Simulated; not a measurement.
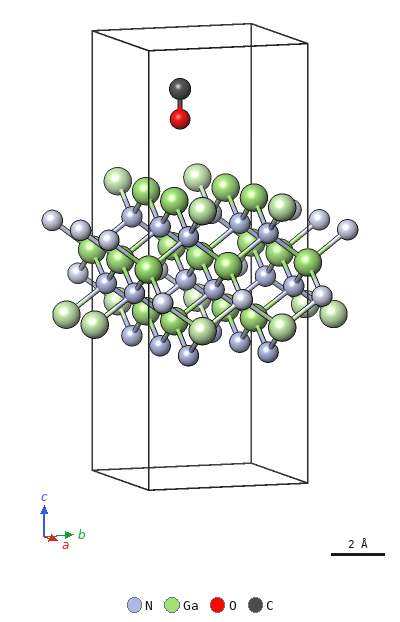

The input geometry (ball-and-stick view of the cell of the calculation, with the vacuum cut short, seen slightly off an axis; neighbours outside the cell are drawn fainter). An atom can appear more than once, as a periodic image.

Single-point calculation, with input and output: Ga12CN12O (part 1 of 2)

The run: single-point calculation of Ga12CN12O (slab, 26 atoms in the cell). Method and program: DFT PBE+D3(BJ), scalar-relativistic, plane waves, PAW, PAW set soft_1, no spin polarisation.

The structure derives from a Materials Project entry. Figures and captions count atoms from 1; the log counts them from 0 in places.

Input
```yaml
crystal:
  lattice:
    - [6.3894493824, 0.0, 0.0]
    - [0.0, 6.3894493824, 0.0]
    - [0.0, 0.0, 24.653833299]
  atoms:
    - { symbol: "N", position: [0.0, 0.25, 0.1622465745] }
    - { symbol: "N", position: [0.0, 0.75, 0.1622465745] }
    - { symbol: "N", position: [0.5, 0.25, 0.1622465745] }
    - { symbol: "N", position: [0.5, 0.75, 0.1622465745] }
    - { symbol: Ga, position: [0.25, 0.25, 0.208061184] }
    - { symbol: Ga, position: [0.25, 0.75, 0.208061184] }
    - { symbol: Ga, position: [0.75, 0.25, 0.208061184] }
    - { symbol: Ga, position: [0.75, 0.75, 0.208061184] }
    - { symbol: "N", position: [0.25, 0.0, 0.2538757936] }
    - { symbol: "N", position: [0.25, 0.5, 0.2538757936] }
    - { symbol: "N", position: [0.75, 0.0, 0.2538757936] }
    - { symbol: "N", position: [0.75, 0.5, 0.2538757936] }
    - { symbol: Ga, position: [0.0, 0.0, 0.2981617464] }
    - { symbol: Ga, position: [0.0, 0.5, 0.2981617464] }
    - { symbol: Ga, position: [0.5, 0.0, 0.2981617464] }
    - { symbol: Ga, position: [0.5, 0.5, 0.2981617464] }
    - { symbol: "N", position: [0.0, 0.25, 0.3461561822] }
    - { symbol: "N", position: [0.0, 0.75, 0.3461561822] }
    - { symbol: "N", position: [0.5, 0.25, 0.3461561822] }
    - { symbol: "N", position: [0.5, 0.75, 0.3461561822] }
    - { symbol: Ga, position: [0.25, 0.25, 0.393603428] }
    - { symbol: Ga, position: [0.25, 0.75, 0.393603428] }
    - { symbol: Ga, position: [0.75, 0.25, 0.393603428] }
    - { symbol: Ga, position: [0.75, 0.75, 0.393603428] }
    - { symbol: O, position: [0.5, 0.375, 0.5112321944] }
    - { symbol: C, position: [0.5, 0.375, 0.5578780846] }
basis:
  ecutwfc: 420
kpoints:
  mp_grid: { grid: [4, 4, 1] }
hamiltonian:
  xc: pbe
  pseudopotentials: { kind: paw, paw: { folder: soft_1 } }
  dispersion: d3bj
scf:
  occupations: { method: gaussian, width: 0.05 }
output:
  forces: true
  eigenvalues: true
  write_density: true
  write_potential: true
  elf: true
  volumetric_format: npy
efield:
  axis: 3
  dipole_correction: true
  ramp_width: 0.04
```

Hardware: 4 threads of Arm Neoverse V2, 24 GiB of memory available, shared host.

Launched with:
```bash
dft run input.yaml --threads 4 --pin off --max-ram 12288MiB --backend cpu --events-out ev --progress --plain --runs-dir out
```

Log
```
Engine: dft, aarch64-unknown-linux-gnu
Pseudopotentials: kind: paw
Pseudopotential: N, paw, valence charge 5, recommended cutoff 420 eV (normal), [file]
Pseudopotential: Ga, paw, valence charge 13, recommended cutoff 420 eV (normal), [file]
Pseudopotential: O, paw, valence charge 6, recommended cutoff 420 eV (normal), [file]
Pseudopotential: C, paw, valence charge 4, recommended cutoff 420 eV (normal), [file]
Functional definition: PBE
  parameter kappa = 0.804
  parameter beta = 0.06672455060314922
  exchange = pbe_x(kappa = kappa, mu = beta*pi^2/3)
  correlation = pbe_c(beta = beta)
Crystal: 26 atoms, lattice volume = 1006.494 Å³
Basis set: ecut = 420 eV, 19687 PW (Γ), exchange–correlation on 90×90×360 points (8 copies of the dense FFT grid, shifted against one another)
Bands: 139, of which v1, the nominal top of the filled ones, is band 113 counted from 1 (112 counted from 0)
Symmetry: 2 space group operations
Space group: Pm (ITA 6), of the structure as read, at distance tolerance 1.0e-4 Å
k-points: 9 of 16 (time reversal used)
Non-local potential: N, projectors of the file, l = 0: 2, l = 1: 2, l = 2: 1
Non-local potential: Ga, projectors of the file, l = 0: 2, l = 1: 2, l = 2: 3, l = 3: 1
Non-local potential: O, projectors of the file, l = 0: 2, l = 1: 2, l = 2: 1
Non-local potential: C, projectors of the file, l = 0: 2, l = 1: 2, l = 2: 1
PAW form: soft (Blöchl's): semilocal exchange-correlation on the pseudo side does not see the compensation charge
PAW one-centre angular grid: N, 110 points (default); XC on 64 Gauss nodes
PAW one-centre angular grid: Ga, 590 points (default); XC on 64 Gauss nodes
PAW one-centre angular grid: O, 110 points (default); XC on 64 Gauss nodes
PAW one-centre angular grid: C, 110 points (default); XC on 64 Gauss nodes
Initial wavefunctions: pseudopotential atomic-orbital guess
Functional: x = pbe(κ = 0.804, μ = 0.2195149727645171), c = pbe(β = 0.06672455060314922)
SCF iter   1: F=—  HF=-50843.212774 eV  |F-HF|=—  |Δ(HF+E_count)|=         —  Δρ=9.51e-2  dr2=3.59e2  ethr=3.10e-3  p=0.000 e·Å  D=2.25e-6 V/Å  ΔV_dip=-0.00 eV  dr2_dipole=1.07e2  V_vac-E_F(+/−)=8.38/8.38 eV  ⟨swp⟩=6.8  Hψ=4941  notcnv=0  defer=96
efield: sawtooth ramp at fractional position 0.8401 (placed from the atoms, in the widest stretch of the axis that holds none; the zero of the levels goes with the place), width 0.0400; the density the first Hamiltonian is built on has a dipole p = 0.000 e·Å; the dipole correction subtracts the counter field D = 2.25e-6 V/Å, which shifts the + side's vacuum level by -0.00 eV against the − side's; the planar-averaged density in the ramp window peaks in size at 3.9e-6 e/Å³
preconditioner: auto → LDOS  [metal: Δε(μ)=0.041 eV  Ē_g=14.547 eV  σ=0.050 eV  W_gap=0.42  n_scr=156 (ndim 8)  ℏωp=17.6 eV  f_vac=0.603  D(μ)=3.58/eV (n_scr^D=6)  β→1.0]
SCF iter   2: F=—  HF=-51000.490772 eV  |F-HF|=—  |Δ(HF+E_count)|=    1.57e2  Δρ=2.02e-1  dr2=5.71e3  ethr=3.10e-3  p=3.483 e·Å  D=6.26e-1 V/Å  ΔV_dip=-15.44 eV  dr2_dipole=5.02e3  V_vac-E_F(+/−)=-2.73/12.70 eV  ⟨swp⟩=20.6  Hψ=8146  notcnv=0  defer=181  recentre
SCF iter   3: F=—  HF=-50819.804301 eV  |F-HF|=—  |Δ(HF+E_count)|=    1.81e2  Δρ=4.62e-2  dr2=2.92e1  ethr=3.10e-3  p=0.368 e·Å  D=6.61e-2 V/Å  ΔV_dip=-1.63 eV  dr2_dipole=2.83e0  V_vac-E_F(+/−)=6.88/8.50 eV  ⟨swp⟩=7.4  Hψ=6252  notcnv=0  defer=165
SCF iter   4: F=—  HF=-50816.798893 eV  |F-HF|=—  |Δ(HF+E_count)|=    3.01e0  Δρ=2.84e-2  dr2=3.35e1  ethr=3.10e-3  p=-0.883 e·Å  D=-1.59e-1 V/Å  ΔV_dip=3.91 eV  dr2_dipole=1.65e0  V_vac-E_F(+/−)=12.49/8.60 eV  ⟨swp⟩=5.6  Hψ=2896  notcnv=0  defer=169
SCF iter   5: F=—  HF=-50816.354144 eV  |F-HF|=—  |Δ(HF+E_count)|=   4.45e-1  Δρ=1.56e-2  dr2=5.13e0  ethr=3.10e-3  p=-1.549 e·Å  D=-2.78e-1 V/Å  ΔV_dip=6.86 eV  dr2_dipole=1.18e0  V_vac-E_F(+/−)=15.47/8.66 eV  ⟨swp⟩=2.0  Hψ=1696  notcnv=0  defer=171
SCF iter   6: F=—  HF=-50815.562535 eV  |F-HF|=—  |Δ(HF+E_count)|=   7.92e-1  Δρ=7.97e-3  dr2=2.31e0  ethr=2.27e-3  p=-1.239 e·Å  D=-2.23e-1 V/Å  ΔV_dip=5.49 eV  dr2_dipole=9.18e-1  V_vac-E_F(+/−)=14.06/8.61 eV  ⟨swp⟩=2.0  Hψ=2198  notcnv=0  defer=171
SCF iter   7: F=—  HF=-50814.914417 eV  |F-HF|=—  |Δ(HF+E_count)|=   6.48e-1  Δρ=8.51e-3  dr2=1.50e0  ethr=1.02e-3  p=-0.491 e·Å  D=-8.82e-2 V/Å  ΔV_dip=2.18 eV  dr2_dipole=4.94e-1  V_vac-E_F(+/−)=10.64/8.48 eV  ⟨swp⟩=2.6  Hψ=2482  notcnv=0  defer=171
SCF iter   8: F=—  HF=-50814.492571 eV  |F-HF|=—  |Δ(HF+E_count)|=   4.22e-1  Δρ=2.88e-3  dr2=3.62e-1  ethr=6.65e-4  p=0.056 e·Å  D=1.00e-2 V/Å  ΔV_dip=-0.25 eV  dr2_dipole=1.78e-1  V_vac-E_F(+/−)=8.17/8.42 eV  ⟨swp⟩=2.0  Hψ=2515  notcnv=0  defer=172
SCF iter   9: F=—  HF=-50814.389985 eV  |F-HF|=—  |Δ(HF+E_count)|=   1.03e-1  Δρ=1.75e-3  dr2=2.13e-1  ethr=1.60e-4  p=0.248 e·Å  D=4.45e-2 V/Å  ΔV_dip=-1.10 eV  dr2_dipole=1.09e-1  V_vac-E_F(+/−)=7.28/8.38 eV  ⟨swp⟩=2.7  Hψ=1602  notcnv=0  defer=170
SCF iter  10: F=—  HF=-50814.293320 eV  |F-HF|=—  |Δ(HF+E_count)|=   9.67e-2  Δρ=2.63e-3  dr2=1.10e-1  ethr=9.42e-5  p=0.566 e·Å  D=1.02e-1 V/Å  ΔV_dip=-2.51 eV  dr2_dipole=4.09e-4  V_vac-E_F(+/−)=5.83/8.33 eV  ⟨swp⟩=3.1  Hψ=1884  notcnv=0  defer=166
SCF iter  11: F=—  HF=-50814.264921 eV  |F-HF|=—  |Δ(HF+E_count)|=   2.84e-2  Δρ=1.26e-3  dr2=5.19e-2  ethr=4.88e-5  p=0.626 e·Å  D=1.13e-1 V/Å  ΔV_dip=-2.77 eV  dr2_dipole=2.67e-2  V_vac-E_F(+/−)=5.54/8.31 eV  ⟨swp⟩=2.2  Hψ=1586  notcnv=0  defer=167
SCF iter  12: F=—  HF=-50814.249856 eV  |F-HF|=—  |Δ(HF+E_count)|=   1.51e-2  Δρ=5.08e-4  dr2=6.73e-3  ethr=2.30e-5  p=0.722 e·Å  D=1.30e-1 V/Å  ΔV_dip=-3.20 eV  dr2_dipole=1.86e-3  V_vac-E_F(+/−)=5.11/8.31 eV  ⟨swp⟩=2.8  Hψ=2271  notcnv=0  defer=167
SCF iter  13: F=—  HF=-50814.249631 eV  |F-HF|=—  |Δ(HF+E_count)|=   2.25e-4  Δρ=3.18e-4  dr2=9.14e-4  ethr=2.98e-6  p=0.727 e·Å  D=1.31e-1 V/Å  ΔV_dip=-3.22 eV  dr2_dipole=3.90e-5  V_vac-E_F(+/−)=5.09/8.31 eV  ⟨swp⟩=3.2  Hψ=1757  notcnv=0  defer=160
SCF iter  14: F=—  HF=-50814.249587 eV  |F-HF|=—  |Δ(HF+E_count)|=   4.41e-5  Δρ=1.10e-4  dr2=2.03e-4  ethr=4.05e-7  p=0.728 e·Å  D=1.31e-1 V/Å  ΔV_dip=-3.22 eV  dr2_dipole=9.68e-6  V_vac-E_F(+/−)=5.09/8.32 eV  ⟨swp⟩=2.2  Hψ=1354  notcnv=0  defer=160
SCF iter  15: F=—  HF=-50814.249628 eV  |F-HF|=—  |Δ(HF+E_count)|=   4.07e-5  Δρ=9.98e-5  dr2=5.00e-5  ethr=8.99e-8  p=0.730 e·Å  D=1.31e-1 V/Å  ΔV_dip=-3.23 eV  dr2_dipole=5.31e-7  V_vac-E_F(+/−)=5.09/8.32 eV  ⟨swp⟩=2.0  Hψ=1462  notcnv=0  defer=160
SCF iter  16: F=—  HF=-50814.249512 eV  |F-HF|=—  |Δ(HF+E_count)|=   1.16e-4  Δρ=5.19e-5  dr2=2.17e-5  ethr=2.21e-8  p=0.730 e·Å  D=1.31e-1 V/Å  ΔV_dip=-3.24 eV  dr2_dipole=4.37e-8  V_vac-E_F(+/−)=5.09/8.32 eV  ⟨swp⟩=2.1  Hψ=2181  notcnv=0  defer=160
SCF iter  17: F=—  HF=-50814.249513 eV  |F-HF|=—  |Δ(HF+E_count)|=   7.26e-7  Δρ=1.45e-5  dr2=2.38e-6  ethr=9.60e-9  p=0.730 e·Å  D=1.31e-1 V/Å  ΔV_dip=-3.24 eV  dr2_dipole=5.87e-8  V_vac-E_F(+/−)=5.09/8.32 eV  ⟨swp⟩=2.3  Hψ=2095  notcnv=0  defer=160
SCF iter  18: F=—  HF=-50814.249517 eV  |F-HF|=—  |Δ(HF+E_count)|=   3.97e-6  Δρ=6.13e-6  dr2=7.78e-7  ethr=1.05e-9  p=0.730 e·Å  D=1.31e-1 V/Å  ΔV_dip=-3.24 eV  dr2_dipole=6.86e-8  V_vac-E_F(+/−)=5.09/8.32 eV  ⟨swp⟩=2.4  Hψ=2114  notcnv=0  defer=160
SCF iter  19: F=—  HF=-50814.249518 eV  |F-HF|=—  |Δ(HF+E_count)|=   1.09e-6  Δρ=3.33e-6  dr2=2.27e-7  ethr=3.44e-10  p=0.730 e·Å  D=1.31e-1 V/Å  ΔV_dip=-3.24 eV  dr2_dipole=2.81e-9  V_vac-E_F(+/−)=5.09/8.32 eV  ⟨swp⟩=2.0  Hψ=2006  notcnv=0  defer=160
SCF iter  20: F=—  HF=-50814.249518 eV  |F-HF|=—  |Δ(HF+E_count)|=   2.99e-7  Δρ=2.02e-6  dr2=1.42e-7  ethr=4.42e-11  p=0.730 e·Å  D=1.31e-1 V/Å  ΔV_dip=-3.24 eV  dr2_dipole=1.92e-8  V_vac-E_F(+/−)=5.09/8.32 eV  ⟨swp⟩=28.2  Hψ=13150  notcnv=0
SCF iter  21: F=-50814.249519 eV  HF=-50814.249519 eV  |F-HF|=6.61e-8  |Δ(HF+E_count)|=   1.13e-7  Δρ=9.34e-7  dr2=2.46e-8  ethr=4.42e-11  p=0.730 e·Å  D=1.31e-1 V/Å  ΔV_dip=-3.24 eV  dr2_dipole=9.42e-10  V_vac-E_F(+/−)=5.09/8.32 eV  ⟨swp⟩=12.3  Hψ=9109  notcnv=0
SCF 1 converged in 21 iterations: F = -50814.249519 eV  dr2 = 2.46e-8
  greatest PAW one-centre occupation: 0.995 electrons in one spin orbital (limit 2), on the Ga atom at site 14 (counted from 0), in its partial waves of l = 2
```

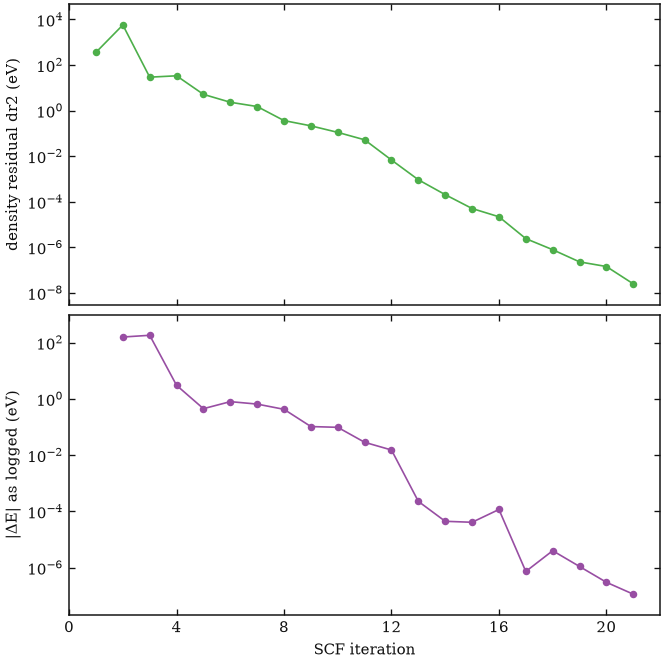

Convergence of the self-consistent field: density residual dr2 and size of the energy change against the SCF iteration. The residual comes down, with one marked jump up, by a factor of about 15, at step 2.

```
WARN: The output density's exchange-correlation potential varies sharply where the density is thin. Do not read a vacuum level from v_tot or v_xc, or from such a field of the output density. On a cell that repeats whose density bears no net charge and no dipole along the vacuum's axis use v_es (v_loc + v_h of the components); under efield.dipole_correction with no amplitude use v_es + v_field, which holds any external_charges[].barrier, or the levels of the report's work_function block, which leave it out; under a non-zero efield.amplitude the vacuum is tilted and has no level; on a cell that repeats and bears such a dipole with no correction it is tilted too, and efield.dipole_correction with no amplitude gives each side of its ramp a level where efield: is served; in a cell that repeats whose density bears a net charge (total_charge, or a fill off its count) it is curved and has none; of a slab under crystal.periodic whose density bears no net charge use v_es, which has a level on each side, short of where the two are joined; of another it falls or rises all the way out and has none; of a slab beside external_charges read slab_vacuum_level instead, which it has where they leave it neutral. The grid or the basis barely resolves most such structure, and the values can differ between equally converged runs; as a rule a tighter scf.convergence.dr2_threshold does not remove it. Where the density itself ripples (under the LDA too) a higher basis.ecutwfc lessens it. The files hold the spikes' plane waves up to the density's cutoff. Files: v_tot_of_output_density and the like, and their columns of v_z.tsv (output.write_potential); v_xc_of_output_density and the like, and their columns of v_comp_z.tsv (output.write_potential_components). Measured: with its Gaussian average of σ = 0.25 Å subtracted twice, the exchange-correlation potential is over 0.1 eV at 1674 of the grid points where the equally averaged density (valence and model cores) is under 1e-3 e/Å³, and 0.779 eV at the most among them, at an averaged density of 1.6e-4 e/Å³. The input density's (outcome.potential() and, of a run that writes arrays, v_tot and v_xc) is over 0.1 eV, so measured, at 1639 points of its own thin density, 0.779 eV at the most. See output.write_potential in the manual, Limitations
SCF converged after 21 iterations
Free energy (F): -50814.249519 eV
Harris-Foulkes:  -50814.249519 eV  (|F-HF|=6.61e-8)
Internal energy: -50814.221446 eV  (E = F + TS)
E sigma→0 (E₀):  -50814.235483 eV
Entropy (-TS):   -0.028072 eV (-1.080 meV/atom)
Fermi energy:    -1.562556 eV
Dipole field:    D = 0.131245 V/Å  (p = 0.730015 e·Å, saw-weighted, corrected)
Work function:   Φ+ = 5.0877 eV   Φ− = 8.3234 eV
Levels:          The Fermi level and band energies are counted from a zero that moves with the ramp; work functions are not
--- Per-component energies (eV) ---
  E_band       = -2669.871120
  E_kinetic    = 3082.139229
  E_local      = -240073.948105  (includes V_loc(G=0)·N_el)
  E_nonlocal   = -592.613068
  E_hartree    = 120885.125360
  E_xc         = -1564.345057
  E_vxc        = -1688.318328  (∫ρ·V_xc dr)
  E_paw        = -25715.526295  (= ΣΔE_a)
  E_vpaw       = -5212.871825  (= ΣTr[D̂ρ^β])
  E_aug_tail   = 0.009235  (compensation charges beyond the density's cutoff)
  E_efield     = 0.047905  (sawtooth field / dipole correction)
  E_vefield    = 45.520435  (∫n·V_field dr)
  E_ewald      = 93169.150458
  E_disp       = -4.261109  (pairwise vdW)
  E_smearing   = -0.028072  (= −TS)
  E_closure    = 0.000000  (closes the sum)
  Σ components = -50814.249519   (vs F -50814.249519, Δ=0.00e0)
```

Time and hardware: the PBE+D3(BJ) single point behind this (26 atoms in its input) took 95 s of wall time on 4 threads of Arm Neoverse V2. The machine was shared with other jobs. The program was a development build.
